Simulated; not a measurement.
**GaCuSe2 (I-42d): how G0W0 depends on its starting point**

How much of the starting functional survives in the G0W0 gap of GaCuSe2 (I-42d)?

Calculated with an electronic-structure code; G0W0 on several functionals, plane waves, PAW.

In doubt: one-shot GW on d or f shells is unsure, so the values of those runs are not to be relied on; masses and optical values from hybrid runs of this build are listed as unsure (step 4), which bears on the screening that GW takes from such a start.

### Step 1. Starting point

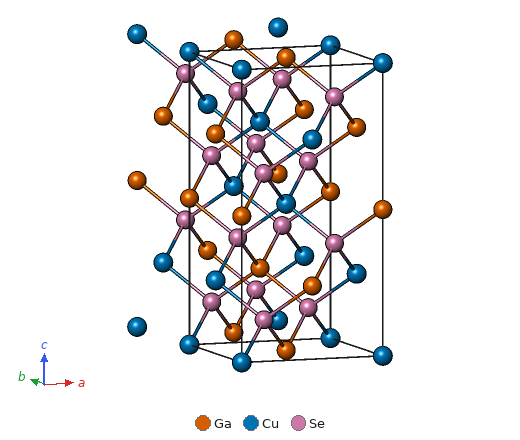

The starting structure, seen slightly off an axis (gallium orange, copper blue, selenium pink). 1×2×1 cells are drawn. This picture shows the conventional cell, with its axes. Bonds to atoms that aren't drawn are left out. Some periodic images of atoms are drawn too.

As a file:

```cif
data_structure
_symmetry_space_group_name_H-M 'P 1'
_symmetry_Int_Tables_number 1
_cell_length_a 6.7956
_cell_length_b 6.7956
_cell_length_c 6.7956
_cell_angle_alpha 131.158
_cell_angle_beta 131.158
_cell_angle_gamma 71.562
_cell_volume 174.07
loop_
_atom_site_label
_atom_site_type_symbol
_atom_site_fract_x
_atom_site_fract_y
_atom_site_fract_z
_atom_site_occupancy
Ga1 Ga 0.50000 0.50000 0.00000 1
Ga2 Ga 0.25000 0.75000 0.50000 1
Cu3 Cu 0.00000 0.00000 0.00000 1
Cu4 Cu 0.75000 0.25000 0.50000 1
Se5 Se 0.37500 0.37562 0.50062 1
Se6 Se 0.62438 0.12500 0.99938 1
Se7 Se 0.87500 0.87438 0.49938 1
Se8 Se 0.12562 0.62500 0.00062 1
```

The cell and positions come from the Crystallography Open Database and are kept as given unless a step says otherwise.

### Step 2. G0W0 on LDA

G0W0 replaces the xc potential by the self-energy, built once from these orbitals. Only a window of levels is corrected, while the sums run over the empty bands that the input names. This step takes PAW set soft_1 files.

This step: G0W0 on LDA, plane waves, PAW; PAW set soft_1.

input.yaml

```yaml
crystal:
  lattice:
    - [-2.80955, 2.80955, 5.513]
    - [2.80955, -2.80955, 5.513]
    - [2.80955, 2.80955, -5.513]
  atoms:
    - { symbol: Ga, position: [0.5, 0.5, 0.0] }
    - { symbol: Ga, position: [0.25, 0.75, 0.5] }
    - { symbol: Cu, position: [0.0, 0.0, 0.0] }
    - { symbol: Cu, position: [0.75, 0.25, 0.5] }
    - { symbol: Se, position: [0.375, 0.37562, 0.50062] }
    - { symbol: Se, position: [0.62438, 0.125, 0.99938] }
    - { symbol: Se, position: [0.875, 0.87438, 0.49938] }
    - { symbol: Se, position: [0.12562, 0.625, 0.00062] }
kpoints:
  mp_grid: { grid: [4, 4, 4] }
hamiltonian:
  xc: lda
  pseudopotentials: { kind: paw, paw: { folder: soft_1 }, xc_functional: pbe }
scf:
  occupations: { method: fixed }
gw:
  n_empty_bands: 443
  ecut_chi: 108
  qp_bands: [v2, c2]
  qp_kpoints: band_edges
  screening: { model: contour_deformation }
```

The run is started by

```console
$ dft run input.yaml --threads 24 --pin off --max-ram 110592MiB --backend cuda --events-out ev --progress --plain --runs-dir out --devices 1 --max-vram 157GiB
```

Numbers of over 12 decimals in the logs are rounded to 6 here.

What it wrote:

```text
GPUs: using 1 of 1 available (devices: 1).
Engine: dft, aarch64-unknown-linux-gnu
Pseudopotentials: kind: paw
Pseudopotential: Ga, paw, valence charge 13, recommended cutoff 420 eV (normal), soft_1/Ga.paw
Pseudopotential: Cu, paw, valence charge 19, recommended cutoff 420 eV (normal), soft_1/Cu.paw
Pseudopotential: Se, paw, valence charge 16, recommended cutoff 420 eV (normal), soft_1/Se.paw
Functional definition: SPW92
  exchange = slater_x
  correlation = pw_c
[...]
Crystal: 8 atoms, lattice volume = 174.069 Å³
Basis set: ecut = 420 eV, 3451 PW (Γ)
Bands: 77, of which v1, the nominal top of the filled ones, is band 64 counted from 1 (63 counted from 0)
Symmetry: 8 space group operations
Space group: I-42d (ITA 122), of the structure as read, at distance tolerance 5.6e-5 Å
k-points: 13 of 64 (time reversal used)
Non-local potential: Ga, projectors of the file, l = 0: 2, l = 1: 2, l = 2: 3, l = 3: 1
Non-local potential: Cu, projectors of the file, l = 0: 3, l = 1: 2, l = 2: 3, l = 3: 1
Non-local potential: Se, projectors of the file, l = 0: 2, l = 1: 2, l = 2: 3, l = 3: 1
PAW form: soft (Blöchl's): semilocal exchange-correlation on the pseudo side does not see the compensation charge
PAW frozen core: Ga, regenerated for the run's functional, and the local potential with it (the file was generated under x = pbe(κ = 0.804, μ = 0.219515), c = pbe(β = 0.066725))
PAW frozen core: Cu, regenerated for the run's functional, and the local potential with it (the file was generated under x = pbe(κ = 0.804, μ = 0.219515), c = pbe(β = 0.066725))
PAW frozen core: Se, regenerated for the run's functional, and the local potential with it (the file was generated under x = pbe(κ = 0.804, μ = 0.219515), c = pbe(β = 0.066725))
PAW one-centre angular grid: Ga, 590 points (default); XC on 64 Gauss nodes
PAW one-centre angular grid: Cu, 590 points (default); XC on 64 Gauss nodes
PAW one-centre angular grid: Se, 590 points (default); XC on 64 Gauss nodes
Initial density: superposition of atomic densities (chi_scale 0.1, normalization cell, long waves kept (reshape's long-wave potential 0.00 eV rms))
Initial wavefunctions: pseudopotential atomic-orbital guess
[...]
Functional: x = slater, c = lda
SCF iter   1: F=—  HF=-42063.142013 eV  |F-HF|=—  |Δ(HF+E_count)|=         —  Δρ=5.16e-2  dr2=3.67e0  ethr=3.10e-3  ⟨swp⟩=4.5  Hψ=2827  notcnv=0  defer=132
preconditioner: auto → Resta (q_TF=auto, 2.592 Å⁻¹)  ε∞=4.4  [insulator: Δε(μ)=0.370 eV  Ē_g=12.885 eV  n_scr=60 (ndim 8)  ℏωp=23.9 eV  f_vac=0.054  ε∞_Penn≈4.4]
SCF iter   2: F=—  HF=-42062.335762 eV  |F-HF|=—  |Δ(HF+E_count)|=   8.06e-1  Δρ=3.89e-2  dr2=1.40e0  ethr=2.87e-3  ⟨swp⟩=2.8  Hψ=1883  notcnv=0  defer=102
SCF iter   3: F=—  HF=-42062.242594 eV  |F-HF|=—  |Δ(HF+E_count)|=   9.32e-2  Δρ=2.65e-2  dr2=9.40e-1  ethr=1.09e-3  ⟨swp⟩=2.0  Hψ=2022  notcnv=0  defer=136
SCF iter   4: F=—  HF=-42061.978142 eV  |F-HF|=—  |Δ(HF+E_count)|=   2.64e-1  Δρ=9.65e-3  dr2=9.82e-2  ethr=7.34e-4  ⟨swp⟩=2.0  Hψ=1333  notcnv=0  defer=136
SCF iter   5: F=—  HF=-42061.975187 eV  |F-HF|=—  |Δ(HF+E_count)|=   2.96e-3  Δρ=3.28e-3  dr2=1.20e-2  ethr=7.67e-5  ⟨swp⟩=2.0  Hψ=1460  notcnv=0  defer=143
SCF iter   6: F=—  HF=-42061.971469 eV  |F-HF|=—  |Δ(HF+E_count)|=   3.72e-3  Δρ=7.97e-4  dr2=1.28e-3  ethr=9.36e-6  ⟨swp⟩=2.0  Hψ=1403  notcnv=0  defer=143
[...]
SCF iter   9: F=—  HF=-42061.971736 eV  |F-HF|=—  |Δ(HF+E_count)|=   1.29e-5  Δρ=4.15e-5  dr2=1.95e-6  ethr=2.26e-8  ⟨swp⟩=2.0  Hψ=1190  notcnv=0  defer=92
SCF iter  10: F=—  HF=-42061.971737 eV  |F-HF|=—  |Δ(HF+E_count)|=   9.71e-7  Δρ=9.77e-6  dr2=1.09e-7  ethr=1.53e-9  ⟨swp⟩=2.0  Hψ=1292  notcnv=0  defer=92
SCF iter  11: F=-42061.971737 eV  HF=-42061.971737 eV  |F-HF|=1.90e-8  |Δ(HF+E_count)|=   2.18e-8  Δρ=1.99e-6  dr2=5.00e-9  ethr=7.81e-11  ⟨swp⟩=9.2  Hψ=4016  notcnv=0
SCF 1 converged in 11 iterations: F = -42061.971737 eV  dr2 = 5.00e-9
  greatest PAW one-centre occupation: 1.000 electrons in one spin orbital (limit 2), on the Cu atom at site 3 (counted from 0), in its partial waves of l = 0
[...]
NSCF: frozen V_eff on 13 k-points
[...]
SCF converged after 11 iterations
[...]
k-point 12: bands = ["-102.7459", "-102.7459", "-60.6023", "-60.6023", "-60.5789", "-60.5789", "-60.5788", "-60.5788", "-40.0220", "-40.0220", "-40.0220", "-40.0220", "-40.0199", "-40.0199", "-40.0196", "-40.0196", "-39.9642", "-39.9642", "-39.9641", "-39.9641", "-39.9342", "-39.9342", "-39.9339", "-39.9339", "-39.9223", "-39.9223", "-39.9222", "-39.9222", "-7.4768", "-7.4768", "-7.4185", "-7.4185", "-7.2962", "-7. [...]
--- G₀W₀: contour deformation, 10 samples at zero and on the imaginary axis and 2 off it, 64 q-points, 443 empty bands' worth ---
  eigenvalues of the whole cell's RPA ε∞ on this k-mesh (on a slab, of 1 + 4πα/V) = 211.3246, 211.3246, 3588.9307; static W/v taken at q = 0 is 0.001722
  bands read: the sum over 507 bands ends inside a degenerate multiplet in 4 slots, whose members it reads at an even weight; the widest, k=2: bands 507 to 508 (counted from 1) at 1/2 each
  gw.qp_kpoints: band_edges: 8 of 13 stored k-points solved, in 1 pass; an edge of the gap read off the rows below is read off those points alone
    valence top: of the k-points left out ik 8 came nearest to being solved in a further pass, in band 63 (counted from 1, as in the quasiparticle table): it holds the edge there only if its correction is more favourable than any solved in that band by at least 0.531 eV; those differ by 0.034 eV
    conduction bottom: of the k-points left out ik 7 came nearest to being solved in a further pass, in band 66 (counted from 1, as in the quasiparticle table): it holds the edge there only if its correction is more favourable than any solved in that band by at least 1.190 eV; those differ by 0.237 eV
    ik  band        ε_KS         Σx   Σc(E_QP)       V_xc       Z   E_QP_lin       E_QP  E_QP is
     0    63      8.0357   -30.5750     4.2351   -26.2192  0.6850     7.9141     7.9150  root
     0    64      8.1648   -31.0175     4.3403   -26.5564  0.6841     8.0431     8.0440  root
     0    65      8.2412   -11.3272    -3.5285   -15.4114  0.7443     8.8357     8.7968  root
     0    66      9.9834    -9.6143    -3.4380   -13.3163  0.7438    10.2545    10.2474  root
     1    63      7.5068   -33.2386     5.4723   -27.6391  0.6581     7.3787     7.3797  root
     1    64      7.8763   -30.8569     4.4865   -26.2348  0.6803     7.7393     7.7407  root
     1    65      9.7874   -12.6716    -3.5434   -16.7076  0.7274    10.3098    10.2800  root
     1    66     10.3182   -11.7395    -3.6311   -15.7998  0.7294    10.7692    10.7473  root
     2    63      7.6495   -32.2694     5.1225   -26.9949  0.6697     7.4953     7.4976  root
     2    64      7.6495   -32.2694     5.1225   -26.9949  0.6697     7.4953     7.4976  root
     2    65      9.2526   -11.7663    -3.5495   -15.8172  0.7371     9.7846     9.7540  root
     2    66      9.2526   -11.7663    -3.5495   -15.8172  0.7371     9.7846     9.7540  root
     3    63      7.5352   -31.5290     4.8499   -26.5542  0.6701     7.4092     7.4103  root
     3    64      7.9152   -31.2834     4.6146   -26.5407  0.6779     7.7861     7.7872  root
     3    65      9.6911   -13.4125    -3.2852   -17.1664  0.7282    10.1860    10.1599  root
     3    66     10.6625   -12.1132    -3.7884   -16.3629  0.7222    11.1498    11.1237  root
     6    63      7.6879   -31.9922     4.9114   -26.9439  0.6725     7.5494     7.5510  root
     6    64      7.7350   -31.8317     4.8848   -26.8118  0.6722     7.5985     7.5998  root
     6    65      9.4198   -11.3172    -3.6789   -15.4980  0.7368     9.9529     9.9218  root
     6    66     10.2232   -12.1475    -3.6061   -16.1993  0.7279    10.6926    10.6689  root
     9    63      7.0770   -34.9613     6.1045   -28.7392  0.6440     6.9583     6.9593  root
     9    64      7.7150   -31.5345     4.7905   -26.6112  0.6734     7.5808     7.5821  root
     9    65     10.0332   -13.0249    -3.5270   -17.0347  0.7251    10.5447    10.5160  root
     9    66     10.2457   -11.7836    -3.6162   -15.8222  0.7293    10.6889    10.6680  root
    11    63      7.2411   -33.7444     5.6788   -27.9469  0.6527     7.1214     7.1222  root
    11    64      7.2411   -33.7444     5.6788   -27.9469  0.6527     7.1214     7.1222  root
    11    65     10.0147   -12.4133    -3.6455   -16.5474  0.7274    10.5328    10.5034  root
    11    66     10.0147   -12.4133    -3.6455   -16.5474  0.7274    10.5328    10.5034  root
    12    63      7.2266   -34.4176     5.9263   -28.3480  0.6505     7.0814     7.0833  root
    12    64      7.2266   -34.4176     5.9263   -28.3480  0.6505     7.0814     7.0833  root
    12    65      9.9779   -13.6709    -3.2166   -17.3179  0.7258    10.4297    10.4083  root
    12    66      9.9779   -13.6709    -3.2166   -17.3179  0.7258    10.4297    10.4083  root
```

It took 15 s on 1 × NVIDIA GB200 with 24 threads of Arm Neoverse V2, shared host; peak memory 2.4 GiB.

The column dr2 measures how far the density is from self-consistency, as an energy; F and HF (Harris–Foulkes) agree once it is small.

Numbers from this step:

```
bands summed                                 : 507
RPA ε∞ on this mesh (eigenvalues)            : 211.3, 211.3, 3589
plane waves in the screening matrix          : 445
q-points in the mesh                         : 64
G0W0 gap on the mesh                         : 0.7529 eV
k of the valence top                         : 0, 0, 0
k of the conduction bottom                   : 0, 0, 0
starting gap on the mesh                     : 0.07640 eV
Z at the valence top                         : 0.6841
Z at the conduction bottom                   : 0.7443
least direct G0W0 gap on the computed points : 0.7529 eV
```

The gap on the mesh goes from 0.08 eV to 0.75 eV, a correction of +0.68 eV. Between the two edge states, bare exchange in place of the xc potential would open the gap by 8.55 eV, and correlation takes back 7.87 eV.

### Step 3. G0W0 on PBE

One-shot GW remembers its start. Another functional's orbitals and levels show by how much.

This step: G0W0 on PBE, plane waves, PAW; PAW set soft_1.

Edit input.yaml of step 2 so:

```diff
@@ -17,4 +17,4 @@
 hamiltonian:
-  xc: lda
-  pseudopotentials: { kind: paw, paw: { folder: soft_1 }, xc_functional: pbe }
+  xc: pbe
+  pseudopotentials: { kind: paw, paw: { folder: soft_1 } }
 scf:
```

What it wrote:

```text
GPUs: using 1 of 1 available (devices: 1).
[...]
Crystal: 8 atoms, lattice volume = 174.069 Å³
Basis set: ecut = 420 eV, 3451 PW (Γ)
Bands: 77, of which v1, the nominal top of the filled ones, is band 64 counted from 1 (63 counted from 0)
Symmetry: 8 space group operations
[...]
k-points: 13 of 64 (time reversal used)
[...]
SCF iter   1: F=—  HF=-42697.620019 eV  |F-HF|=—  |Δ(HF+E_count)|=         —  Δρ=5.71e-2  dr2=4.13e0  ethr=3.10e-3  ⟨swp⟩=4.5  Hψ=2816  notcnv=0  defer=131
[...]
SCF iter   6: F=—  HF=-42696.495415 eV  |F-HF|=—  |Δ(HF+E_count)|=   2.20e-3  Δρ=9.61e-4  dr2=1.97e-3  ethr=1.19e-5  ⟨swp⟩=2.0  Hψ=1403  notcnv=0  defer=143
[...]
SCF iter   9: F=—  HF=-42696.497036 eV  |F-HF|=—  |Δ(HF+E_count)|=   3.71e-5  Δρ=4.81e-5  dr2=2.97e-6  ethr=4.71e-8  ⟨swp⟩=2.0  Hψ=1244  notcnv=0  defer=92
[...]
SCF iter  11: F=-42696.497043 eV  HF=-42696.497043 eV  |F-HF|=3.17e-9  |Δ(HF+E_count)|=   2.46e-7  Δρ=2.39e-6  dr2=7.70e-9  ethr=7.81e-11  ⟨swp⟩=9.2  Hψ=4028  notcnv=0
SCF 1 converged in 11 iterations: F = -42696.497043 eV  dr2 = 7.70e-9
[...]
NSCF: frozen V_eff on 13 k-points
[...]
G₀W₀ screening: q 1/13
[... further progress lines ...]
[...]
SCF converged after 11 iterations
[...]
0    63      8.4122   -31.2546     4.5380   -26.4129  0.6674     8.0935     8.1085  root
     0    64      8.5406   -31.6903     4.6385   -26.7508  0.6664     8.2249     8.2396  root
     0    65      8.7722   -11.1930    -3.4597   -14.8921  0.7271     9.0201     9.0116  root
     0    66     10.4455    -9.6136    -3.3170   -12.9033  0.7259    10.4184    10.4182  root
     1    63      7.9141   -33.9367     5.7706   -27.8557  0.6429     7.5873     7.6037  root
     1    64      8.2571   -31.5614     4.7956   -26.4489  0.6627     7.9232     7.9401  root
     1    65     10.2364   -12.5252    -3.4684   -16.2324  0.7114    10.4837    10.4751  root
     1    66     10.7663   -11.7510    -3.5081   -15.4295  0.7127    10.9407    10.9367  root
[...]
12    63      7.6311   -35.1890     6.2444   -28.6278  0.6343     7.2968     7.3143  root
    12    64      7.6311   -35.1890     6.2444   -28.6278  0.6343     7.2968     7.3143  root
    12    65     10.4165   -13.6609    -3.1007   -16.9469  0.7095    10.6065    10.6018  root
    12    66     10.4165   -13.6609    -3.1007   -16.9469  0.7095    10.6065    10.6018  root
```

The job ended after 15 s (1 × NVIDIA GB200 with 24 threads; peak memory 2.4 GiB; 42 s of CPU time).

Numbers from this step:

| Quantity | Value |
| --- | --- |
| bands summed | 507 |
| RPA ε∞ on this mesh (eigenvalues) | 45.69, 45.69, 136.1 |
| plane waves in the screening matrix | 445 |
| q-points in the mesh | 64 |
| G0W0 gap on the mesh | 0.7720 eV |
| k of the valence top | 0, 0, 0 |
| k of the conduction bottom | 0, 0, 0 |
| starting gap on the mesh | 0.2316 eV |
| Z at the valence top | 0.6664 |
| Z at the conduction bottom | 0.7271 |
| least direct G0W0 gap on the computed points | 0.7720 eV |

Against the run with 4×4×4 mesh, 443 empty bands, screening to 108 eV, PAW set soft_1 files on LDA, the gap moves by +0.019 eV, while the start moved by +0.16 eV.

### Step 4. G0W0 on HSE06

This step: G0W0 on HSE06, plane waves, PAW; PAW set soft_1.

Edit input.yaml of step 3 so:

```diff
@@ -17,3 +17,3 @@
 hamiltonian:
-  xc: pbe
+  xc: hse06
   pseudopotentials: { kind: paw, paw: { folder: soft_1 } }
```

What it wrote:

```text
GPUs: using 1 of 1 available (devices: 1).
[...]
davidson cushion auto → on  (no smearing: the cushion is to keep the highest requested band from converging to the state above it; pin scf.eigensolver.cushion to override)
[...]
Crystal: 8 atoms, lattice volume = 174.069 Å³
Basis set: ecut = 420 eV, 3451 PW (Γ)
Bands: 77, of which v1, the nominal top of the filled ones, is band 64 counted from 1 (63 counted from 0)
Symmetry: 8 space group operations
[...]
k-points: 13 of 64 (time reversal used)
[...]
1    64      7.4577   -28.4887     3.5591   -25.1146  0.7601     7.6422     7.6427  root
     1    65     10.5934   -11.4038    -3.5471   -15.1953  0.7959    10.8388    10.8379  root
     1    66     11.0741   -10.3508    -3.4641   -13.9834  0.7991    11.2430    11.2426  root
[...]
12    63      6.6506   -31.0519     4.5753   -26.7737  0.7396     6.9459     6.9476  root
    12    64      6.6506   -31.0519     4.5753   -26.7737  0.7396     6.9459     6.9476  root
    12    65     10.6760   -11.7905    -3.2294   -15.2562  0.7969    10.9132    10.9124  root
    12    66     10.6760   -11.7905    -3.2294   -15.2562  0.7969    10.9132    10.9124  root
```

Wall time 39 s (1 × NVIDIA GB200 with 24 threads); peak memory 3.2 GiB.

Numbers from this step:

| Item | Value |
| --- | --- |
| bands summed | 507 |
| RPA ε∞ on this mesh (eigenvalues) | 6.953, 6.953, 7.112 |
| plane waves in the screening matrix | 445 |
| G0W0 gap on the mesh | 1.434 eV |
| k of the valence top | 0, 0, 0 |
| k of the conduction bottom | 0, 0, 0 |
| starting gap on the mesh | 1.430 eV |
| least direct G0W0 gap on the computed points | 1.434 eV |

Against the run with 4×4×4 mesh, 443 empty bands, screening to 108 eV, PAW set soft_1 files on PBE, the gap moves by +0.66 eV, while the start moved by +1.20 eV.

### Step 5. Side by side

All on the 4×4×4 mesh with 443 empty bands and screening to 108 eV. Times are wall times on 1 × NVIDIA GB200 with 24 threads of Arm Neoverse V2, shared host, good to a factor of about two.

| start | starting gap (eV) | shift (eV) | G0W0 gap (eV) | RPA ε∞ (harmonic mean) | Z (valence, conduction) | time |
| --- | --- | --- | --- | --- | --- | --- |
| LDA | 0.08 | +0.68 | 0.75 | 307.92 | 0.68, 0.74 | 15 s |
| PBE | 0.23 | +0.54 | 0.77 | 58.69 | 0.67, 0.73 | 15 s |
| HSE06 | 1.43 | +0.004 | 1.43 | 7.01 | 0.76, 0.81 | 39 s |

The parts of the quasiparticle energy at the two band edges (eV; QP = start + Σx + Σc − Vxc):

```
  run               edge  start      Σx     Σc     Vxc     Z    QP
  LDA        valence top   8.16  -31.02   4.34  -26.56  0.68  8.04
  LDA  conduction bottom   8.24  -11.33  -3.53  -15.41  0.74  8.80
  PBE        valence top   8.54  -31.69   4.64  -26.75  0.67  8.24
  PBE  conduction bottom   8.77  -11.19  -3.46  -14.89  0.73  9.01
HSE06        valence top   7.76  -28.71   3.47  -25.43  0.76  7.96
HSE06  conduction bottom   9.19  -10.41  -3.50  -14.11  0.81  9.39
```

For a hybrid start, Vxc holds its share of exact exchange.

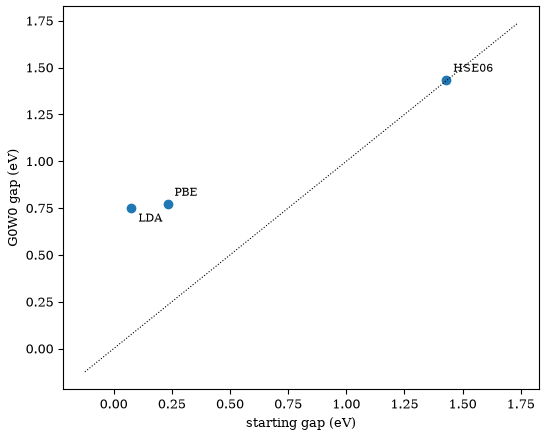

G0W0 gap against starting gap; on the dotted line the correction would vanish.

### Step 6. Outcome

```
G0W0@LDA     : 0.75 eV (start 0.08 eV)
G0W0@PBE     : 0.77 eV (start 0.23 eV)
G0W0@HSE06   : 1.43 eV (start 1.43 eV)
known limits : not at the basis limit; mesh may overstate the screening; screening runs away on this mesh; d shell near the gap, gap tends to lie low; no spin-orbit coupling; coarse k mesh
```

What this shows: The starting gaps span 1.35 eV and the G0W0 gaps 0.68 eV. Between LDA and HSE06, 0.68 eV of the 1.35 eV survives, 50 %. The smallest correction, +0.004 eV, is on HSE06, the start nearest to reproducing itself. Bands and cutoff are finite, so the gap is not at the basis limit. The miss can reach some tenths of an eV and take either sign; the mesh is an error of its own. The 4×4×4 mesh is coarse for this cell (its supercell is 27 Å along the shortest edge). The RPA ε∞ on it, from the LDA start, is 211.32 and 3588.93; such meshes misread the long-range screening, most where the gap is narrow. For the PBE start: The RPA ε∞ on this mesh reaches over 25; with a narrow direct gap a coarse mesh can overstate it, and the correction is then too small. For the LDA start: On this mesh the RPA ε∞ passes 90, more than nearly any semiconductor shows; a coarse mesh does this where one point with a narrow direct gap carries much weight. The screening is then too strong, and the G0W0 gap should not be taken as the material's. A d shell, filled or nearly so, lies near the gap. One-shot GW converges very slowly in bands there, not always from below, and on a semilocal start the gap tends to come out low; starts rich in exact exchange can overshoot instead. The many-body steps are scalar-relativistic: spin-orbit coupling is not in them.

[Paths, hosts, dates, memory and timing lines, banners, echoed tables and standing remarks are left out of the program output.]

[Logs are printed without paths, hosts, clocks, repeated set-up lines and the standing remarks that a program may print on its own settings, such as how far it seeks lower states.]

[Runs of the session that timed out or met a known fault of the program may be left out.]

[Cells called generated may have been cut or substituted from an entry of the Crystallography Open Database or the Materials Project.]

[Hosts, paths, dates, database ids (printed as entryN), source tags and the programs' standing remarks are cut or masked in the printed files.]
